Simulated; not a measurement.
## Eu in Fm-3m, not its usual structure: which magnetic order is lowest

Wanted: the moments of Eu in Fm-3m, not its usual structure and the energy of each order that was tried.

Program: an electronic-structure code. Level of theory: r²SCAN with U = 3 eV on Eu f; plane-wave spin-polarised DFT, collinear, default PAW files, self-consistent single point. Results are calculated unless marked as measured.

This is not the structure that Eu takes at ambient pressure and room temperature (bcc); it is a model or a phase of other conditions.

## Step 1: The starting structure

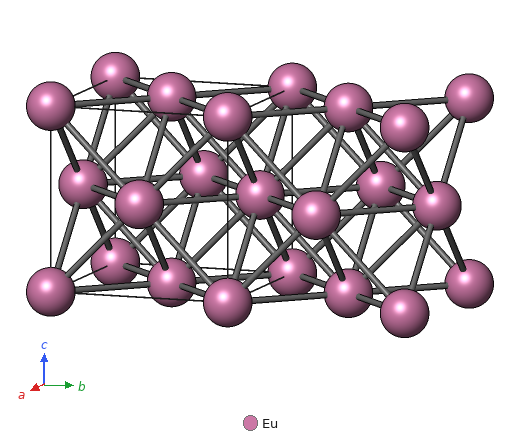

Start, viewed slightly off an axis; europium pink. 1×2×1 cells are drawn. This picture shows the conventional cell, with its axes. Some periodic images of atoms are drawn too.

## Step 2: Order 1, typed as ferro +

A self-consistent run from these starting moments shows which magnetic state they lead to.

All moments start parallel, the simplest order.

input.yaml reads:

```yaml
crystal:
  lattice:
    - [0.0, 2.7893026914, 2.7893026914]
    - [2.7893026914, 0.0, 2.7893026914]
    - [2.7893026914, 2.7893026914, 0.0]
  atoms:
    - { symbol: Eu, position: [0.0, 0.0, 0.0], spin: 7.0 }
magnetization:
  spin_polarized: true
kpoints:
  mp_grid: { grid: [10, 10, 10] }
hamiltonian:
  xc: r2scan
  hubbard: { sites: [{ species: Eu, l: f, u_eff: 3.0 }] }
scf:
  occupations: { method: fermi_dirac, width: 0.05 }
checkpoint:
  write: ground.run
  compress: false
  write_wavefunctions: false
  write_every: 100000
output:
  write_density: true
  write_potential: true
  elf: true
  volumetric_format: npy
```

Command:

```
$ dft run input.yaml --threads 2 --pin off --max-ram 5120MiB --backend cpu --events-out ev --progress --plain --runs-dir out
```

Numbers of over 12 decimals in the logs are rounded to 6 here.

What it wrote:

```text
Eu: projections on atomic orbitals take those of the free atom [Kr 4d10] 4f7 5s2 5p6 5d0 6s2, of charge +0.00 (hamiltonian.pseudopotentials.projection_atoms); the dataset's partial waves leave at most 1.0e-3 of an orbital's norm unspanned inside its sphere
Engine: dft, aarch64-unknown-linux-gnu
Pseudopotentials: kind: paw
Pseudopotential: Eu, paw, valence charge 17, recommended cutoff 500 eV (meta_gga), Eu.paw
Functional definition: r2SCAN
  parameter k0 = 0.174
  parameter k1 = 0.065
  parameter a1 = 4.9479
  exchange = r2scan_x(k0 = k0, k1 = k1, a1 = a1)
  correlation = r2scan_c
Crystal: 1 atoms, lattice volume = 43.403 Å³
Basis set: ecut = 500 eV, 1067 PW (Γ), exchange–correlation on 120×120×120 points (64 copies of the dense FFT grid, shifted against one another)
Bands: 16, of which v1, the nominal top of the filled ones, is band 9 counted from 1 (8 counted from 0)
Symmetry: 48 space group operations
Space group: Fm-3m (ITA 225), of the structure as read, at distance tolerance 3.5e-5 Å
Magnetic group: BNS 225.116 (UNI 1618), of the structure as read, at distance tolerance 3.5e-5 Å
k-points: 47 of 1000
Non-local potential: Eu, projectors of the file, l = 0: 3, l = 1: 2, l = 2: 2, l = 3: 3
PAW form: soft (Blöchl's): semilocal exchange-correlation on the pseudo side does not see the compensation charge
PAW frozen core: Eu, regenerated for the run's functional (the file was generated under x = pbe(κ = 0.804, μ = 0.219515), c = pbe(β = 0.066725))
PAW one-centre angular grid: Eu, 2702 points (default); XC on 160 Gauss nodes
Initial density: superposition of atomic densities (chi_scale 0.1, normalization cell)
Starting moments: Σ|m| = 7 μB on 1 of 1 site
Initial wavefunctions: pseudopotential atomic-orbital guess
Functional: x = r2scan, c = r2scan; τ floored in thin density (d = 2e-4 eV/Å³)
SCF iter   1: F=—  HF=-8776.379672 eV  |F-HF|=—  |Δ(HF+E_count)|=         —  Δρ=3.12e-1 (↑3.12e-1 ↓2.37e-1)  dr2=2.48e0  dr2_τ=2.64e-1  dr2_m=2.99e1  M=8.226 μB ∫|m|=8.226 μB  β_m=1.00  ethr=3.10e-3  ⟨swp⟩=5.1  Hψ=6630  notcnv=0
preconditioner: auto → Kerker (q_TF=auto, 2.334 Å⁻¹)  [metal: Δε(μ)=0.053 eV  Ē_g=9.841 eV  σ=0.050 eV  W_gap=0.26  n_scr=14 (ndim 8)  ℏωp=19.5 eV  f_vac=0.000  D(μ)=1.13/eV (n_scr^D=8)]
spin=Collinear: Kerker preconditioning applied to the charge; magnetization (m = ρ↑ − ρ↓) channel mixes plain (no charge-response kernel on spin).
SCF iter   2: F=—  HF=-8768.476602 eV  |F-HF|=—  |Δ(HF+E_count)|=    7.90e0  Δρ=6.13e-2 (↑6.13e-2 ↓2.52e-2)  dr2=5.94e-1  dr2_τ=6.04e-2  dr2_m=7.03e-1  M=8.203 μB ∫|m|=8.203 μB  β_m=1.00  ethr=3.10e-3  ⟨swp⟩=3.0  Hψ=4509  notcnv=0  defer=72  κ⁻¹=1.0e0(r=1)
SCF iter   3: F=—  HF=-8771.688493 eV  |F-HF|=—  |Δ(HF+E_count)|=    3.21e0  Δρ=1.02e-2 (↑1.02e-2 ↓3.34e-3)  dr2=5.98e-2  dr2_τ=1.56e-3  dr2_m=8.58e-3  M=8.193 μB ∫|m|=8.193 μB  β_m=1.00  ethr=3.10e-3  ⟨swp⟩=3.5  Hψ=4377  notcnv=0  defer=66  κ⁻¹=7.9e-3(r=2)
SCF iter   4: F=—  HF=-8775.538010 eV  |F-HF|=—  |Δ(HF+E_count)|=    3.85e0  Δρ=5.36e-3 (↑4.41e-3 ↓5.36e-3)  dr2=2.87e-2  dr2_τ=3.28e-3  dr2_m=5.77e-3  M=8.219 μB ∫|m|=8.219 μB  β_m=1.00  ethr=3.52e-4  ⟨swp⟩=3.8  Hψ=4264  notcnv=0  defer=71  κ⁻¹=3.7e-4(r=3)
SCF iter   5: F=—  HF=-8777.997250 eV  |F-HF|=—  |Δ(HF+E_count)|=    2.46e0  Δρ=1.38e-2 (↑1.38e-2 ↓2.66e-3)  dr2=4.39e-2  dr2_τ=3.23e-3  dr2_m=2.20e-2  M=8.205 μB ∫|m|=8.205 μB  β_m=1.20  ethr=1.69e-4  ⟨swp⟩=4.0  Hψ=4176  notcnv=0  defer=107
Mixer restart at iter 5: flushing history
spin-set hold released at iteration 5 (site moments contracting): the magnetisation degrees of freedom join the quasi-Newton model from the next iteration; the mixer history was flushed
SCF iter   6: F=—  HF=-8779.105346 eV  |F-HF|=—  |Δ(HF+E_count)|=    1.11e0  Δρ=4.28e-3 (↑1.45e-3 ↓4.28e-3)  dr2=3.16e-3  dr2_τ=3.01e-3  dr2_m=1.68e-3  M=8.240 μB ∫|m|=8.240 μB  β_m=1.20  ethr=1.69e-4  ⟨swp⟩=3.2  Hψ=3750  notcnv=0  defer=117  κ⁻¹=1.0e0(r=1)
SCF iter   7: F=—  HF=-8779.504883 eV  |F-HF|=—  |Δ(HF+E_count)|=   4.00e-1  Δρ=2.74e-3 (↑2.74e-3 ↓1.55e-3)  dr2=1.55e-3  dr2_τ=4.94e-4  dr2_m=8.69e-4  M=8.240 μB ∫|m|=8.240 μB  β_m=1.20  ethr=1.86e-5  ⟨swp⟩=3.1  Hψ=3084  notcnv=0  defer=117  κ⁻¹=7.4e-2(r=2)
SCF iter   8: F=—  HF=-8779.875220 eV  |F-HF|=—  |Δ(HF+E_count)|=   3.70e-1  Δρ=2.05e-3 (↑2.05e-3 ↓1.09e-3)  dr2=7.93e-4  dr2_τ=2.04e-4  dr2_m=6.34e-4  M=8.231 μB ∫|m|=8.231 μB  β_m=1.20  ethr=9.12e-6  ⟨swp⟩=3.0  Hψ=3408  notcnv=0  defer=117  κ⁻¹=2.8e-3(r=3)
SCF iter   9: F=—  HF=-8780.047278 eV  |F-HF|=—  |Δ(HF+E_count)|=   1.72e-1  Δρ=4.73e-4 (↑3.25e-4 ↓4.73e-4)  dr2=1.28e-4  dr2_τ=4.17e-6  dr2_m=2.46e-5  M=8.200 μB ∫|m|=8.200 μB  β_m=1.20  ethr=4.66e-6  ⟨swp⟩=3.9  Hψ=4382  notcnv=0  defer=122  κ⁻¹=4.3e-4(r=4)
SCF iter  10: F=—  HF=-8780.053112 eV  |F-HF|=—  |Δ(HF+E_count)|=   5.83e-3  Δρ=3.99e-4 (↑1.76e-4 ↓3.99e-4)  dr2=7.68e-5  dr2_τ=9.07e-6  dr2_m=1.47e-5  M=8.196 μB ∫|m|=8.196 μB  β_m=1.20  ethr=7.54e-7  ⟨swp⟩=2.1  Hψ=2373  notcnv=0  defer=122  κ⁻¹=2.8e-4(r=5)
SCF iter  11: F=—  HF=-8780.060314 eV  |F-HF|=—  |Δ(HF+E_count)|=   7.20e-3  Δρ=2.32e-4 (↑1.28e-4 ↓2.32e-4)  dr2=3.90e-5  dr2_τ=1.14e-6  dr2_m=2.65e-6  M=8.195 μB ∫|m|=8.195 μB  β_m=1.20  ethr=4.52e-7  ⟨swp⟩=3.0  Hψ=2922  notcnv=0  defer=122  κ⁻¹=2.0e-4(r=6)
SCF iter  12: F=—  HF=-8780.061367 eV  |F-HF|=—  |Δ(HF+E_count)|=   1.05e-3  Δρ=7.38e-5 (↑5.98e-5 ↓7.38e-5)  dr2=2.00e-6  dr2_τ=2.75e-7  dr2_m=1.11e-6  M=8.194 μB ∫|m|=8.194 μB  β_m=1.20  ethr=2.29e-7  ⟨swp⟩=3.2  Hψ=2971  notcnv=0  defer=122  κ⁻¹=8.1e-6(r=7)
SCF iter  13: F=—  HF=-8780.061491 eV  |F-HF|=—  |Δ(HF+E_count)|=   1.24e-4  Δρ=4.66e-5 (↑2.72e-5 ↓4.66e-5)  dr2=7.84e-7  dr2_τ=2.62e-8  dr2_m=2.84e-7  M=8.198 μB ∫|m|=8.198 μB  β_m=1.20  ethr=1.18e-8  ⟨swp⟩=3.0  Hψ=2422  notcnv=0  defer=122  κ⁻¹=4.3e-6(r=8)
SCF iter  14: F=—  HF=-8780.061491 eV  |F-HF|=—  |Δ(HF+E_count)|=   3.13e-7  Δρ=1.91e-5 (↑1.91e-5 ↓1.09e-5)  dr2=2.54e-7  dr2_τ=5.93e-9  dr2_m=2.39e-8  M=8.202 μB ∫|m|=8.202 μB  β_m=1.20  ethr=4.61e-9  ⟨swp⟩=2.5  Hψ=2306  notcnv=0  defer=122  κ⁻¹=4.8e-6(r=8)
SCF iter  15: F=—  HF=-8780.061491 eV  |F-HF|=—  |Δ(HF+E_count)|=   5.43e-7  Δρ=1.38e-5 (↑8.14e-6 ↓1.38e-5)  dr2=1.64e-7  dr2_τ=1.04e-9  dr2_m=1.10e-8  M=8.202 μB ∫|m|=8.202 μB  β_m=1.20  ethr=5.88e-10  ⟨swp⟩=7.2  Hψ=7058  notcnv=0  κ⁻¹=1.2e-5(r=8)
SCF iter  16: F=—  HF=-8780.061495 eV  |F-HF|=—  |Δ(HF+E_count)|=   3.66e-6  Δρ=5.32e-6 (↑5.32e-6 ↓4.34e-6)  dr2=3.99e-8  dr2_τ=5.83e-10  dr2_m=1.67e-9  M=8.202 μB ∫|m|=8.202 μB  β_m=1.20  ethr=5.88e-10  ⟨swp⟩=1.9  Hψ=5499  notcnv=0  κ⁻¹=2.2e-6(r=8)
SCF iter  17: F=—  HF=-8780.061495 eV  |F-HF|=—  |Δ(HF+E_count)|=   2.67e-7  Δρ=3.44e-6 (↑2.65e-6 ↓3.44e-6)  dr2=9.87e-9  dr2_τ=8.88e-10  dr2_m=1.12e-9  M=8.202 μB ∫|m|=8.202 μB  β_m=1.20  ethr=2.34e-10  ⟨swp⟩=4.0  Hψ=5472  notcnv=0  κ⁻¹=6.3e-5(r=8)
SCF iter  18: F=-8780.061495 eV  HF=-8780.061495 eV  |F-HF|=6.04e-9  |Δ(HF+E_count)|=   4.86e-7  Δρ=1.91e-6 (↑8.95e-7 ↓1.91e-6)  dr2=4.87e-9  dr2_τ=3.15e-11  dr2_m=2.24e-10  M=8.202 μB ∫|m|=8.202 μB  ethr=5.81e-11  ⟨swp⟩=3.7  Hψ=4842  notcnv=0
SCF 1 converged in 18 iterations: F = -8780.061495 eV  dr2 = 4.87e-9
  greatest PAW one-centre occupation: 0.998 electrons in one spin orbital (limit 2), on the Eu atom at site 0 (counted from 0), in its partial waves of l = 0
this state was not tested for a lower state beside it, because the mixer in use, unlike msr1, does not test its closes by its own steps (another_mixer; see scf.mixing.algorithm and scf.lower_state_search)
SCF converged after 18 iterations
Magnetization: 8.2019 μB (12.6009 up, 4.3991 down)
Absolute magnetization: 8.2019 μB (∫|ρ↑−ρ↓|, with the PAW one-centre terms)
Spin contamination: 0.0071 ħ² per cell (⟨S²⟩ above its minimum at these occupations)
Per-site moments (μB) at R_I (Å): [(7.583453, 1.627176)]
Free energy (F): -8780.061495 eV
Harris-Foulkes:  -8780.061495 eV  (|F-HF|=6.04e-9)
Internal energy: -8780.050949 eV  (E = F + TS)
E sigma→0 (E₀):  -8780.056222 eV
Entropy (-TS):   -0.010547 eV (-10.547 meV/atom)
Fermi energy:    8.796080 eV
--- Per-component energies (eV) ---
  E_band       = -62.637088
  E_kinetic    = 349.156827
  E_local      = -2192.695176  (includes V_loc(G=0)·N_el)
  E_nonlocal   = 479.314573
  E_hartree    = 874.026273
  E_xc         = -168.835275
  E_vxc        = -223.006077  (∫ρ·V_xc dr)
  E_hubbard    = 0.072146  (on-site DFT+U / exact-exchange correction)
  E_vhub       = -10.285624  (the Hubbard potential's part of the band-sum identity)
  E_paw        = -6411.275888  (= ΣΔE_a)
  E_vpaw       = -226.526227  (= ΣTr[D̂ρ^β])
  E_aug_tail   = 0.000000  (compensation charges beyond the density's cutoff)
  E_vtau       = 13.350538  (kinetic-family band-sum trace: ∫τ·v_τ [+ j·A + Jᵃ·Aᵃ] dr)
  E_ewald      = -1710.095172
  E_core_change = 0.280744  (= ΣΔE_core)
  E_smearing   = -0.010547  (= −TS)
  E_closure    = 0.000000  (closes the sum)
  Σ components = -8780.061495   (vs F -8780.061495, Δ=0.00e0)
--- Band table (eV; the first three rows and the last of 94) ---
  k-point 0 ↑: bands = [... 5 lower, 7.0869, 7.1932, 7.1932, 7.1932, 7.3251, 7.3251, 7.3251, 10.7348, ... 3 higher]
  k-point 1 ↑: bands = [... 5 lower, 7.0936, 7.1859, 7.2023, 7.2023, 7.3067, 7.3067, 7.3256, 10.4574, ... 3 higher]
  k-point 2 ↑: bands = [... 5 lower, 7.1115, 7.1703, 7.2235, 7.2235, 7.2684, 7.2684, 7.3269, 9.8624, ... 3 higher]
  k-point 46 ↓: bands = [... 5 lower, 10.5275, 11.2662, 12.9722, 16.1136, 16.2315, 16.4127, 16.6466, 16.7555, ... 3 higher]
Occupation matrices written to <dir>
```

Run time: 9.3 s. Hardware: 2 threads of Arm Neoverse V2, shared host; peak memory 0.5 GiB.

Site moment by atom:

```
atom  site moment (μB)
 Eu1              7.58
```

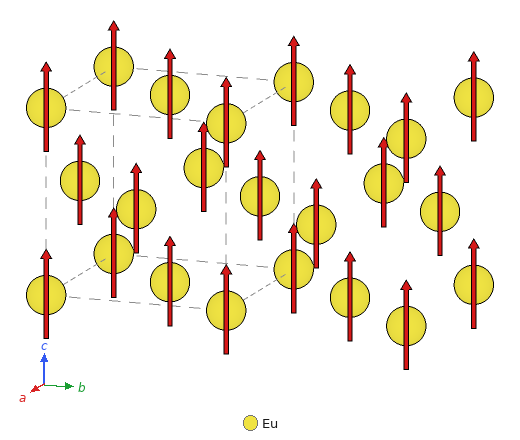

Site moment as arrows, the longest 7.58 μB. Up and down stand for the sign. Arrows give size and sign along the axis of quantisation, drawn up and down the page. 1×2×1 conventional cells are drawn. Some periodic images of atoms are drawn too.

The run ends ferromagnetic, with moments up to 7.58 μB.

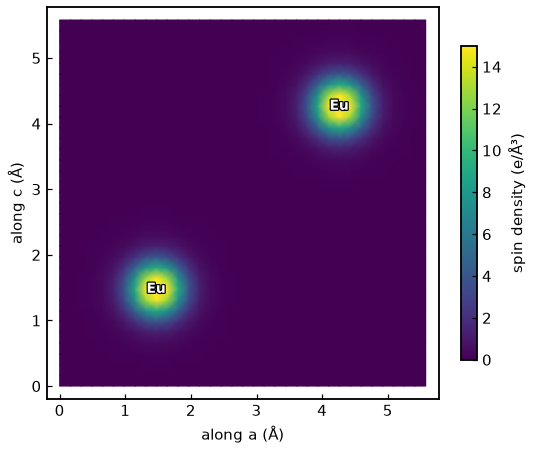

Spin density in the ac plane of the conventional cell at fractional y = 0.000, with atoms of Eu within 0.2 Å of it. The map starts off the cell's origin, so that atoms lie inside it.

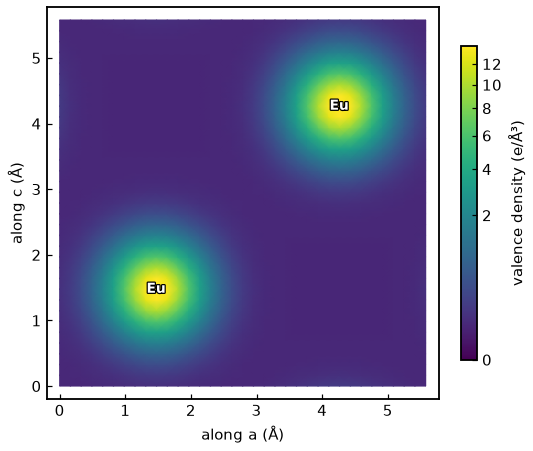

Valence density in the ac plane of the conventional cell at fractional y = 0.000, with atoms of Eu within 0.2 Å of it. It is the smooth field of the valence electrons, not physical close to the nuclei. The map starts off the cell's origin, so that atoms lie inside it. The colour scale is stretched toward low values.

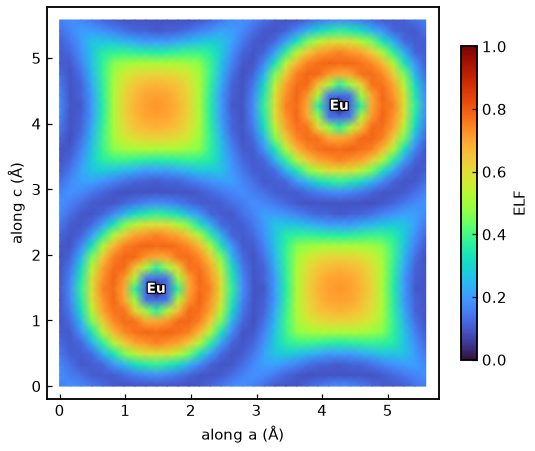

ELF in the ac plane of the conventional cell at fractional y = 0.000, with atoms of Eu within 0.2 Å of it. It is the smooth field of the valence electrons, not physical close to the nuclei. The map starts off the cell's origin, so that atoms lie inside it.

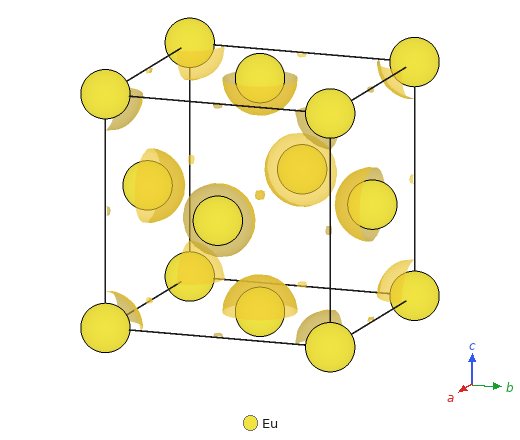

Surface of ELF = 0.71.

(Continued in part 2 of 2.)

[Logs and program files are shortened in this print: banners, set-up blocks, solver, clock and traceback lines can be left out without a mark of their own.]

[Logs are printed without paths, hosts, clocks, repeated set-up lines and the standing remarks that a program may print on its own settings, such as how far it seeks lower states.]

[Hosts, paths, dates, database ids (printed as entryN), source tags and the programs' standing remarks are cut or masked in the printed files.]

[Where a cell is said to come from a database of computed structures, the database is the Materials Project.]
